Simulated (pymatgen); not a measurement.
# X-ray and neutron powder patterns of BaRhO₃

BaRhO₃ in the cubic space group Pm3̄m, with a = 4.094 Å (computed by DFT). Both patterns were computed from this one structure by kinematic theory, for Mo Kα radiation (0.7107 Å) and neutrons of 1.494 Å (nuclear scattering alone). The axis d doesn’t depend on the wavelength, so lines of the same planes stand at the same place.

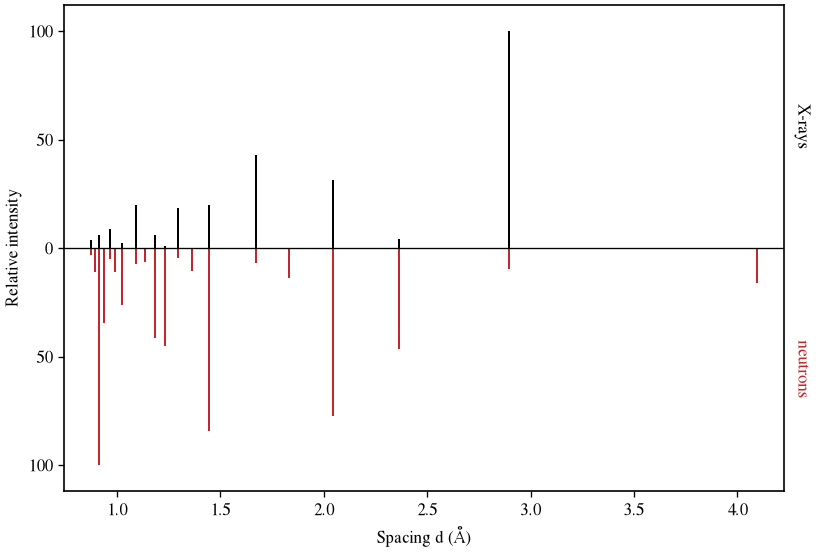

In the range that both cover, (110) (d = 2.895 Å) is the strongest line with X-rays and (420) (d = 0.915 Å) with neutrons. (420) goes from 6 % with X-rays to 100 % with neutrons. (110) goes from 100 % with X-rays to 10 % with neutrons. X-rays scatter from electrons, so Ba with 56 of them outweighs O with 8, and the atoms' scattering falls off towards small d. Neutrons scatter from nuclei, without such a fall-off, and with scattering lengths that have nothing to do with the number of electrons: 5.1 fm for Ba, 5.9 fm for Rh and 5.8 fm for O. The X-ray pattern was computed with B factors of 0.5 to 1.3 Å², the neutron pattern with the atoms at rest. Both patterns are scaled to their strongest line in the range shown; lines under about 1 % are missing. The run says nothing on whether this crystal structure is the stable one.

Run times and hardware (pymatgen, BaRhO3), all on 1 thread of Arm Neoverse V1, shared host:

| run | wall time |
| --- | --- |
| X-ray powder pattern | 1.5 s |
| neutron powder pattern | 1.5 s |
